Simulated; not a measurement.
Geometry relaxation, with input and output: YFeSi (part 1 of 2)

System: YFeSi (P4/nmm, 6 atoms in the cell).
Method: DFT PBEsol, scalar-relativistic, plane waves, PAW, no spin polarisation.

The structure derives from a Materials Project entry. It belongs to a series of runs on one base structure; here: La -> Y on all its sites, cell and atoms relaxed. Figures and captions count atoms from 1; the log counts them from 0 in places.

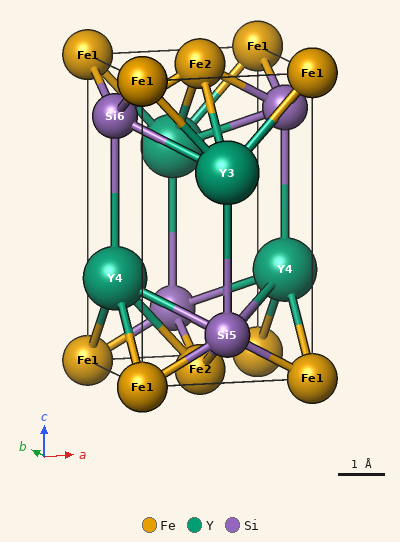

Figure 1. The starting structure (ball-and-stick view of the cell of the calculation, seen slightly off an axis; atoms are numbered from 1 in the order of the input). An atom can appear more than once, as a periodic image.

Input file:
```yaml
crystal:
  lattice:
    - [3.9404130348, 0.0, 0.0]
    - [0.0, 3.9404130348, 0.0]
    - [0.0, 0.0, 6.8328928601]
  atoms:
    - { symbol: Fe, position: [0.0, 0.0, 0.0] }
    - { symbol: Fe, position: [0.5, 0.5, 0.0] }
    - { symbol: "Y", position: [0.5, 0.0, 0.6872186609] }
    - { symbol: "Y", position: [0.0, 0.5, 0.3127813391] }
    - { symbol: Si, position: [0.5, 0.0, 0.1570746023] }
    - { symbol: Si, position: [0.0, 0.5, 0.8429253977] }
basis:
  ecutwfc: 420
kpoints:
  mp_grid: { grid: [6, 6, 4] }
hamiltonian:
  xc: pbesol
scf:
  occupations: { method: gaussian, width: 0.1 }
output:
  forces: true
  stress: true
  eigenvalues: true
relax:
  adjacent_minimum: "off"
  f_tol: 0.05
  max_steps: 50
  cell: { stress_tol: 0.5 }
```

Machine: 8 threads of AMD EPYC (Zen 5), 32 GiB of memory available, shared host.

Launched with:
```bash
dft run input.yaml --threads 8 --pin off --max-ram 14336MiB --backend cpu --events-out ev --progress --plain --runs-dir out
```

What the program printed:
```
Engine: dft, x86_64-unknown-linux-gnu
Pseudopotentials: kind: paw
Pseudopotential: Fe, paw, valence charge 16, recommended cutoff 420 eV (normal), Fe.paw
Pseudopotential: Y, paw, valence charge 11, recommended cutoff 420 eV (normal), Y.paw
Pseudopotential: Si, paw, valence charge 4, recommended cutoff 420 eV (normal), Si.paw
Functional definition: PBEsol
  exchange = pbesol_x
  correlation = pbesol_c
Crystal: 6 atoms, lattice volume = 106.093 Å³
Basis set: ecut = 420 eV, 2103 PW (Γ), exchange–correlation on 54×54×96 points (8 copies of the dense FFT grid, shifted against one another)
Bands: 38, of which v1, the nominal top of the filled ones, is band 31 counted from 1 (30 counted from 0)
Symmetry: 16 space group operations
Space group: P4/nmm (ITA 129), of the structure as read, at distance tolerance 4.7e-5 Å
k-points: 30 of 144
Non-local potential: Fe, projectors of the file, l = 0: 3, l = 1: 2, l = 2: 3, l = 3: 1
Non-local potential: Y, projectors of the file, l = 0: 3, l = 1: 2, l = 2: 2, l = 3: 1
Non-local potential: Si, projectors of the file, l = 0: 2, l = 1: 2, l = 2: 2
PAW form: soft (Blöchl's): semilocal exchange-correlation on the pseudo side does not see the compensation charge
PAW frozen core: Fe, regenerated for the run's functional, and the local potential with it (the file was generated under x = pbe(κ = 0.804, μ = 0.2195149727645171), c = pbe(β = 0.06672455060314922))
PAW frozen core: Y, regenerated for the run's functional, and the local potential with it (the file was generated under x = pbe(κ = 0.804, μ = 0.2195149727645171), c = pbe(β = 0.06672455060314922))
PAW frozen core: Si, regenerated for the run's functional, and the local potential with it (the file was generated under x = pbe(κ = 0.804, μ = 0.2195149727645171), c = pbe(β = 0.06672455060314922))
PAW one-centre angular grid: Fe, 590 points (default); XC on 64 Gauss nodes
PAW one-centre angular grid: Y, 590 points (default); XC on 64 Gauss nodes
PAW one-centre angular grid: Si, 110 points (default); XC on 64 Gauss nodes
Initial density: superposition of atomic densities (neutral atoms: chi_scale 0, normalization atom), corrected by the library's trained network
Initial wavefunctions: pseudopotential atomic-orbital guess
Functional: x = pbesol(κ = 0.804, μ = 0.12345679012345678), c = pbesol(β = 0.046)
SCF iter   1: F=—  HF=-17735.000977 eV  |F-HF|=—  |Δ(HF+E_count)|=         —  Δρ=4.59e-3  dr2=1.08e-1  ethr=1.77e-3  ⟨swp⟩=5.8  Hψ=4362  notcnv=0
preconditioner: auto → Kerker (q_TF=auto, 2.495 Å⁻¹)  [metal: Δε(μ)=0.027 eV  Ē_g=10.136 eV  σ=0.100 eV  W_gap=0.15  n_scr=36 (ndim 8)  ℏωp=23.4 eV  f_vac=0.000  D(μ)=4.86/eV (n_scr^D=38)]
SCF iter   2: F=—  HF=-17734.994817 eV  |F-HF|=—  |Δ(HF+E_count)|=   6.16e-3  Δρ=2.54e-3  dr2=4.37e-2  ethr=1.74e-4  ⟨swp⟩=1.0  Hψ=1380  notcnv=0
SCF iter   3: F=—  HF=-17734.989568 eV  |F-HF|=—  |Δ(HF+E_count)|=   5.25e-3  Δρ=1.03e-3  dr2=1.34e-3  ethr=7.05e-5  ⟨swp⟩=2.3  Hψ=1525  notcnv=0
SCF iter   4: F=—  HF=-17734.989427 eV  |F-HF|=—  |Δ(HF+E_count)|=   1.41e-4  Δρ=2.63e-4  dr2=7.74e-5  ethr=2.16e-6  ⟨swp⟩=2.0  Hψ=1281  notcnv=0
SCF iter   5: F=—  HF=-17734.989434 eV  |F-HF|=—  |Δ(HF+E_count)|=   7.09e-6  Δρ=7.29e-5  dr2=1.12e-5  ethr=1.25e-7  ⟨swp⟩=2.1  Hψ=1405  notcnv=0
SCF iter   6: F=—  HF=-17734.989432 eV  |F-HF|=—  |Δ(HF+E_count)|=   2.30e-6  Δρ=3.31e-5  dr2=1.07e-6  ethr=1.80e-8  ⟨swp⟩=2.3  Hψ=1514  notcnv=0
SCF iter   7: F=-17734.989432 eV  HF=-17734.989432 eV  |F-HF|=7.23e-8  |Δ(HF+E_count)|=   1.34e-7  Δρ=1.15e-5  dr2=9.62e-8  ethr=1.61e-10  ⟨swp⟩=7.2  Hψ=5053  notcnv=0
SCF 1 converged in 7 iterations: F = -17734.989432 eV  dr2 = 9.62e-8
  greatest PAW one-centre occupation: 1.000 electrons in one spin orbital (limit 2), on the Fe atom at site 1 (counted from 0), in its partial waves of l = 1
relax step   1: F+E_penalty+E_count = -17734.98943161 eV  Δ(F+E_penalty+E_count) = +0.000e0 eV  max|allowed force component| = 8.935e-1 eV/Å  Δτ_max = 0.0000 Å  P = +0.599 GPa  Ω = 106.093 Å³  (7 SCF iters, dr2 threshold 1.00e-7 eV, accepted)
Crystal: 6 atoms, lattice volume = 99.928 Å³
Basis set: ecut = 420 eV, 1981 PW (Γ), exchange–correlation on 54×54×96 points (8 copies of the dense FFT grid, shifted against one another)
Initial density: handed on by an earlier stage of this run
Initial wavefunctions: those handed on with the density
iter 1 solved again at ethr=2.62e-3 eV; its pass at ethr=3.10e-3 eV (dr2=1.63e0 eV) is discarded
SCF iter   1: F=—  HF=-17735.148196 eV  |F-HF|=—  |Δ(HF+E_count)|=         —  Δρ=3.18e-2  dr2=1.63e0  ethr=2.62e-3  ⟨swp⟩=1.0  Hψ=6553  notcnv=0
preconditioner: auto → Kerker (q_TF=auto, 2.520 Å⁻¹)  [metal: Δε(μ)=0.004 eV  Ē_g=10.132 eV  σ=0.100 eV  W_gap=0.02  n_scr=36 (ndim 8)  ℏωp=24.1 eV  f_vac=0.000  D(μ)=7.18/eV (n_scr^D=74)]
SCF iter   2: F=—  HF=-17735.088200 eV  |F-HF|=—  |Δ(HF+E_count)|=   6.00e-2  Δρ=1.22e-2  dr2=3.06e-1  ethr=2.62e-3  ⟨swp⟩=2.0  Hψ=1267  notcnv=0
SCF iter   3: F=—  HF=-17735.072651 eV  |F-HF|=—  |Δ(HF+E_count)|=   1.55e-2  Δρ=2.46e-3  dr2=1.55e-2  ethr=4.94e-4  ⟨swp⟩=1.0  Hψ=1140  notcnv=0
SCF iter   4: F=—  HF=-17735.071928 eV  |F-HF|=—  |Δ(HF+E_count)|=   7.23e-4  Δρ=8.31e-4  dr2=5.67e-4  ethr=2.50e-5  ⟨swp⟩=1.0  Hψ=1141  notcnv=0
SCF iter   5: F=—  HF=-17735.071850 eV  |F-HF|=—  |Δ(HF+E_count)|=   7.74e-5  Δρ=2.51e-4  dr2=1.05e-4  ethr=9.15e-7  ⟨swp⟩=2.1  Hψ=1749  notcnv=0
SCF iter   6: F=—  HF=-17735.071846 eV  |F-HF|=—  |Δ(HF+E_count)|=   4.75e-6  Δρ=1.17e-4  dr2=1.29e-5  ethr=1.69e-7  ⟨swp⟩=1.5  Hψ=1248  notcnv=0
SCF iter   7: F=—  HF=-17735.071844 eV  |F-HF|=—  |Δ(HF+E_count)|=   2.07e-6  Δρ=4.71e-5  dr2=2.04e-6  ethr=2.08e-8  ⟨swp⟩=2.0  Hψ=1613  notcnv=0
SCF iter   8: F=-17735.071843 eV  HF=-17735.071843 eV  |F-HF|=7.52e-8  |Δ(HF+E_count)|=   1.62e-7  Δρ=5.34e-6  dr2=9.54e-8  ethr=9.68e-10  ⟨swp⟩=6.3  Hψ=5035  notcnv=0
SCF 2 converged in 8 iterations: F = -17735.071843 eV  dr2 = 9.54e-8
relax step   2: F+E_penalty+E_count = -17735.07184342 eV  Δ(F+E_penalty+E_count) = -8.241e-2 eV  max|allowed force component| = 5.010e-1 eV/Å  Δτ_max = 0.1053 Å  P = +4.099 GPa  Ω = 99.928 Å³  energy of the carried Pulay correction = +1.551e-3 eV  (8 SCF iters, dr2 threshold 6.00e-7 eV, accepted)
Crystal: 6 atoms, lattice volume = 104.814 Å³
Basis set: ecut = 420 eV, 2069 PW (Γ), exchange–correlation on 54×54×96 points (8 copies of the dense FFT grid, shifted against one another)
iter 1 solved again at ethr=1.65e-3 eV; its pass at ethr=3.10e-3 eV (dr2=1.02e0 eV) is discarded
SCF iter   1: F=—  HF=-17735.162194 eV  |F-HF|=—  |Δ(HF+E_count)|=         —  Δρ=2.56e-2  dr2=1.04e0  ethr=1.65e-3  ⟨swp⟩=1.0  Hψ=6128  notcnv=0
preconditioner: auto → Kerker (q_TF=auto, 2.500 Å⁻¹)  [metal: Δε(μ)=0.026 eV  Ē_g=10.047 eV  σ=0.100 eV  W_gap=0.14  n_scr=36 (ndim 8)  ℏωp=23.5 eV  f_vac=0.000  D(μ)=5.90/eV (n_scr^D=50)]
SCF iter   2: F=—  HF=-17735.106353 eV  |F-HF|=—  |Δ(HF+E_count)|=   5.58e-2  Δρ=8.10e-3  dr2=1.84e-1  ethr=1.65e-3  ⟨swp⟩=2.0  Hψ=1316  notcnv=0
SCF iter   3: F=—  HF=-17735.090472 eV  |F-HF|=—  |Δ(HF+E_count)|=   1.59e-2  Δρ=2.07e-3  dr2=1.88e-2  ethr=2.97e-4  ⟨swp⟩=1.6  Hψ=1175  notcnv=0
SCF iter   4: F=—  HF=-17735.088741 eV  |F-HF|=—  |Δ(HF+E_count)|=   1.73e-3  Δρ=1.48e-3  dr2=2.28e-3  ethr=3.03e-5  ⟨swp⟩=2.1  Hψ=1474  notcnv=0
SCF iter   5: F=—  HF=-17735.088325 eV  |F-HF|=—  |Δ(HF+E_count)|=   4.16e-4  Δρ=3.14e-4  dr2=2.58e-4  ethr=3.68e-6  ⟨swp⟩=2.0  Hψ=1675  notcnv=0
SCF iter   6: F=—  HF=-17735.088284 eV  |F-HF|=—  |Δ(HF+E_count)|=   4.08e-5  Δρ=8.92e-5  dr2=8.08e-6  ethr=4.17e-7  ⟨swp⟩=1.7  Hψ=1399  notcnv=0
SCF iter   7: F=—  HF=-17735.088284 eV  |F-HF|=—  |Δ(HF+E_count)|=   5.37e-7  Δρ=4.80e-5  dr2=2.24e-6  ethr=1.30e-8  ⟨swp⟩=2.1  Hψ=1618  notcnv=0
SCF iter   8: F=-17735.088284 eV  HF=-17735.088284 eV  |F-HF|=6.89e-8  |Δ(HF+E_count)|=   1.78e-7  Δρ=1.47e-5  dr2=8.91e-8  ethr=9.68e-10  ⟨swp⟩=5.6  Hψ=5186  notcnv=0
the search or the solves at the SCF's close seem to have found levels that the self-consistency loop had missed (the run counts 1). By its estimate they hold under 1e-12 electrons; where the run keeps them, the occupations were computed again with them
SCF 3 converged in 8 iterations: F = -17735.088284 eV  dr2 = 8.91e-8
relax step   3: F+E_penalty+E_count = -17735.08828352 eV  Δ(F+E_penalty+E_count) = -1.644e-2 eV  max|allowed force component| = 4.999e-1 eV/Å  Δτ_max = 0.1049 Å  P = -2.079 GPa  Ω = 104.814 Å³  energy of the carried Pulay correction = +3.144e-4 eV  (8 SCF iters, dr2 threshold 6.00e-7 eV, accepted)
Crystal: 6 atoms, lattice volume = 103.025 Å³
Basis set: ecut = 420 eV, 2029 PW (Γ), exchange–correlation on 54×54×96 points (8 copies of the dense FFT grid, shifted against one another)
iter 1 solved again at ethr=5.61e-4 eV; its pass at ethr=3.10e-3 eV (dr2=3.48e-1 eV) is discarded
SCF iter   1: F=—  HF=-17735.160332 eV  |F-HF|=—  |Δ(HF+E_count)|=         —  Δρ=1.36e-2  dr2=3.45e-1  ethr=5.61e-4  ⟨swp⟩=1.0  Hψ=5878  notcnv=0
preconditioner: auto → Kerker (q_TF=auto, 2.507 Å⁻¹)  [metal: Δε(μ)=0.016 eV  Ē_g=10.034 eV  σ=0.100 eV  W_gap=0.09  n_scr=36 (ndim 8)  ℏωp=23.7 eV  f_vac=0.000  D(μ)=6.89/eV (n_scr^D=66)]
SCF iter   2: F=—  HF=-17735.145388 eV  |F-HF|=—  |Δ(HF+E_count)|=   1.49e-2  Δρ=5.03e-3  dr2=7.25e-2  ethr=5.57e-4  ⟨swp⟩=1.3  Hψ=1152  notcnv=0
SCF iter   3: F=—  HF=-17735.140203 eV  |F-HF|=—  |Δ(HF+E_count)|=   5.18e-3  Δρ=1.14e-3  dr2=5.02e-3  ethr=1.17e-4  ⟨swp⟩=1.0  Hψ=1140  notcnv=0
SCF iter   4: F=—  HF=-17735.139805 eV  |F-HF|=—  |Δ(HF+E_count)|=   3.98e-4  Δρ=5.27e-4  dr2=2.83e-4  ethr=8.10e-6  ⟨swp⟩=1.4  Hψ=1164  notcnv=0
SCF iter   5: F=—  HF=-17735.139763 eV  |F-HF|=—  |Δ(HF+E_count)|=   4.19e-5  Δρ=7.33e-5  dr2=3.20e-6  ethr=4.56e-7  ⟨swp⟩=2.0  Hψ=1683  notcnv=0
SCF iter   6: F=—  HF=-17735.139764 eV  |F-HF|=—  |Δ(HF+E_count)|=   4.92e-7  Δρ=4.65e-5  dr2=1.11e-6  ethr=9.68e-10  ⟨swp⟩=7.9  Hψ=6027  notcnv=0
SCF iter   7: F=-17735.139763 eV  HF=-17735.139764 eV  |F-HF|=1.31e-7  |Δ(HF+E_count)|=   2.72e-7  Δρ=1.34e-5  dr2=1.40e-7  ethr=9.68e-10  ⟨swp⟩=5.5  Hψ=4539  notcnv=0
SCF 4 converged in 7 iterations: F = -17735.139763 eV  dr2 = 1.40e-7
relax step   4: F+E_penalty+E_count = -17735.13976341 eV  Δ(F+E_penalty+E_count) = -5.148e-2 eV  max|allowed force component| = 9.681e-2 eV/Å  Δτ_max = 0.0577 Å  P = -0.374 GPa  Ω = 103.025 Å³  energy of the carried Pulay correction = +7.607e-4 eV  (7 SCF iters, dr2 threshold 6.00e-7 eV, accepted)
Crystal: 6 atoms, lattice volume = 102.737 Å³
iter 1 solved again at ethr=2.61e-5 eV; its pass at ethr=3.10e-3 eV (dr2=1.62e-2 eV) is discarded
SCF iter   1: F=—  HF=-17735.142285 eV  |F-HF|=—  |Δ(HF+E_count)|=         —  Δρ=2.61e-3  dr2=1.66e-2  ethr=2.61e-5  ⟨swp⟩=2.3  Hψ=5454  notcnv=0
preconditioner: auto → Kerker (q_TF=auto, 2.508 Å⁻¹)  [metal: Δε(μ)=0.016 eV  Ē_g=10.074 eV  σ=0.100 eV  W_gap=0.09  n_scr=36 (ndim 8)  ℏωp=23.7 eV  f_vac=0.000  D(μ)=6.24/eV (n_scr^D=66)]
SCF iter   2: F=—  HF=-17735.141544 eV  |F-HF|=—  |Δ(HF+E_count)|=   7.41e-4  Δρ=1.12e-3  dr2=4.77e-3  ethr=2.61e-5  ⟨swp⟩=1.0  Hψ=1140  notcnv=0
SCF iter   3: F=—  HF=-17735.141144 eV  |F-HF|=—  |Δ(HF+E_count)|=   3.99e-4  Δρ=2.79e-4  dr2=2.64e-4  ethr=7.69e-6  ⟨swp⟩=1.0  Hψ=1140  notcnv=0
SCF iter   4: F=—  HF=-17735.141116 eV  |F-HF|=—  |Δ(HF+E_count)|=   2.86e-5  Δρ=1.41e-4  dr2=1.74e-5  ethr=4.26e-7  ⟨swp⟩=1.9  Hψ=1382  notcnv=0
SCF iter   5: F=—  HF=-17735.141114 eV  |F-HF|=—  |Δ(HF+E_count)|=   2.15e-6  Δρ=1.96e-5  dr2=8.00e-7  ethr=2.80e-8  ⟨swp⟩=2.0  Hψ=1567  notcnv=0
SCF iter   6: F=-17735.141113 eV  HF=-17735.141114 eV  |F-HF|=3.48e-8  |Δ(HF+E_count)|=   6.10e-8  Δρ=7.81e-6  dr2=4.30e-8  ethr=9.68e-10  ⟨swp⟩=6.1  Hψ=5033  notcnv=0
SCF 5 converged in 6 iterations: F = -17735.141113 eV  dr2 = 4.30e-8
relax step   5: F+E_penalty+E_count = -17735.14111347 eV  Δ(F+E_penalty+E_count) = -1.350e-3 eV  max|allowed force component| = 2.750e-2 eV/Å  Δτ_max = 0.0073 Å  P = +0.142 GPa  Ω = 102.737 Å³  energy of the carried Pulay correction = +8.330e-4 eV  (6 SCF iters, dr2 threshold 6.00e-7 eV, accepted)
Basis set: ecut = 420 eV, 2029 PW (Γ), exchange–correlation on 54×54×90 points (8 copies of the dense FFT grid, shifted against one another)
Initial wavefunctions: pseudopotential atomic-orbital guess (no wavefunctions were taken with the density)
iter 1 solved again at ethr=8.76e-7 eV; its pass at ethr=3.10e-3 eV (dr2=5.43e-4 eV) is discarded
SCF iter   1: F=—  HF=-17735.140821 eV  |F-HF|=—  |Δ(HF+E_count)|=         —  Δρ=2.40e-4  dr2=1.46e-6  ethr=8.76e-7  ⟨swp⟩=3.0  Hψ=6886  notcnv=0
eigensolver tolerance schedule: the retry pair's looser diagonalisation over-reported the residual by 369.85 of it (diagonalisation noise at 0.12 of the residual, at the tolerance the schedule requests for it); recorded, not acted on — ethr = c·dr2/N_el stays at c = 1.0e-1
preconditioner: auto → Kerker (q_TF=auto, 2.508 Å⁻¹)  [metal: Δε(μ)=0.006 eV  Ē_g=10.071 eV  σ=0.100 eV  W_gap=0.03  n_scr=36 (ndim 8)  ℏωp=23.7 eV  f_vac=0.000  D(μ)=6.30/eV (n_scr^D=66)]
SCF iter   2: F=—  HF=-17735.140813 eV  |F-HF|=—  |Δ(HF+E_count)|=   7.84e-6  Δρ=1.22e-4  dr2=3.80e-7  ethr=2.36e-9  ⟨swp⟩=2.0  Hψ=1651  notcnv=0
iter 3 did not close the SCF: its close was put off for the readings that it lacked (scf_convergence_deferred on its scf_iter line)
SCF iter   3: F=-17735.140810 eV  HF=-17735.140810 eV  |F-HF|=1.27e-9  |Δ(HF+E_count)|=   3.00e-6  Δρ=1.66e-6  dr2=1.99e-9  ethr=6.13e-10  ⟨swp⟩=1.0  Hψ=1140  notcnv=0
iter 4 did not close the SCF: its close was put off for the readings that it lacked (scf_convergence_deferred on its scf_iter line)
SCF iter   4: F=-17735.140810 eV  HF=-17735.140810 eV  |F-HF|=4.58e-10  |Δ(HF+E_count)|=  2.47e-10  Δρ=6.54e-7  dr2=6.21e-10  ethr=3.20e-12  ⟨swp⟩=2.2  Hψ=2013  notcnv=0
iter 5 did not close the SCF: its close was put off for the readings that it lacked (scf_convergence_deferred on its scf_iter line)
SCF iter   5: F=-17735.140810 eV  HF=-17735.140810 eV  |F-HF|=4.00e-11  |Δ(HF+E_count)|=  1.06e-10  Δρ=3.16e-7  dr2=5.50e-11  ethr=1.00e-12  ⟨swp⟩=2.4  Hψ=1553  notcnv=0
SCF iter   6: F=-17735.140810 eV  HF=-17735.140810 eV  |F-HF|=7.28e-12  |Δ(HF+E_count)|=  1.46e-11  Δρ=5.27e-8  dr2=3.19e-12  ethr=1.00e-12  ⟨swp⟩=1.5  Hψ=2723  notcnv=0
SCF 6 converged in 6 iterations: F = -17735.140810 eV  dr2 = 3.19e-12
relax step   6: F+E_penalty+E_count = -17735.14081016 eV  Δ(F+E_penalty+E_count) = +3.033e-4 eV  max|allowed force component| = 2.761e-2 eV/Å  Δτ_max = 0.0000 Å  P = +0.134 GPa  Ω = 102.737 Å³  stress off target by 1.44e-1 GPa  SCF on the basis re-selected at this cell (its energy is not comparable with the rows above)  (6 SCF iters)
```

Timing: the PBEsol cell relaxation behind this (6 atoms in its input) took 3.2 s of wall time on 8 threads of AMD EPYC 9R45 (Zen 5). The machine was shared, so the time is rough. The program was a development build.
